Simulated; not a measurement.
# Cs₂Pt: filled and empty states in two spectra

Cs₂Pt in the hexagonal space group P6₃/mmc; a = 5.807 Å and c = 7.897 Å. Computed with r²SCAN (a plane-wave cutoff of 500 eV and 6 × 6 × 4 k-points); the density of states was taken on 6 × 6 × 6 k-points. Each shell's density of states is weighted with its atomic cross section and its angular factor (linearly polarised light, analyser at 0°) and broadened (Gaussian of 0.6 eV, Lorentzian of 0.05 eV growing by 0.05 eV per eV of depth). The inverse spectrum is the broadened density of empty states without matrix elements.

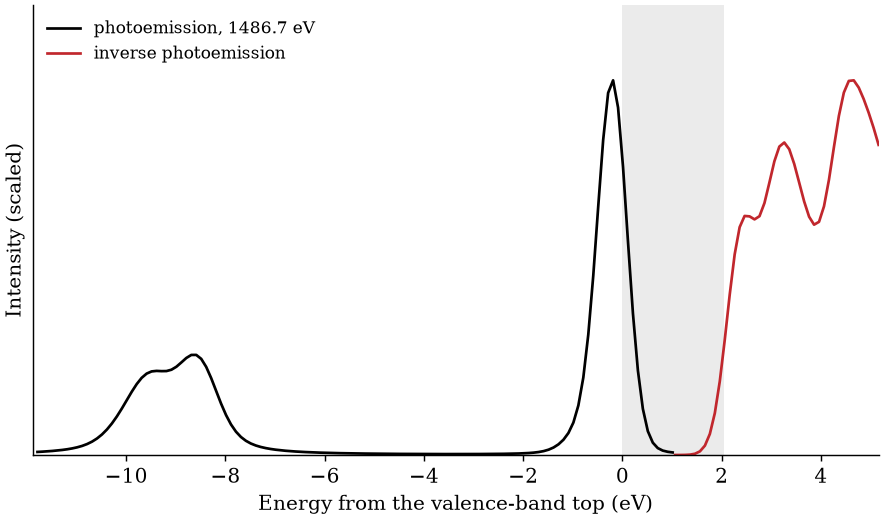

The levels leave a gap of 2.0 eV (shaded). Read at a tenth of each curve's maximum in the plot, the two spectra stand 1.4 eV apart: broadening carries the photoemission edge 0.4 eV into the gap and broadening carries the inverse edge 0.2 eV into the gap. By the density of states the highest filled states are mostly Pt 5d (82 %) with Pt 6s (11 %).

r²SCAN as a rule gives too small a gap. Spin–orbit coupling is left out; it splits the Cs 5p level in two, over 1 eV apart. The structure is taken as given: this run doesn't tell whether it is the form that the compound takes at room conditions.

Cost of the run (SCF, states at listed k-points, bands and DOS, r2SCAN, Cs2Pt, 6 atoms, k-mesh 6×6×4, cutoff 500 eV, dense mesh 6×6×6): 38 s of wall time on 4 threads of Arm Neoverse V1, shared host.
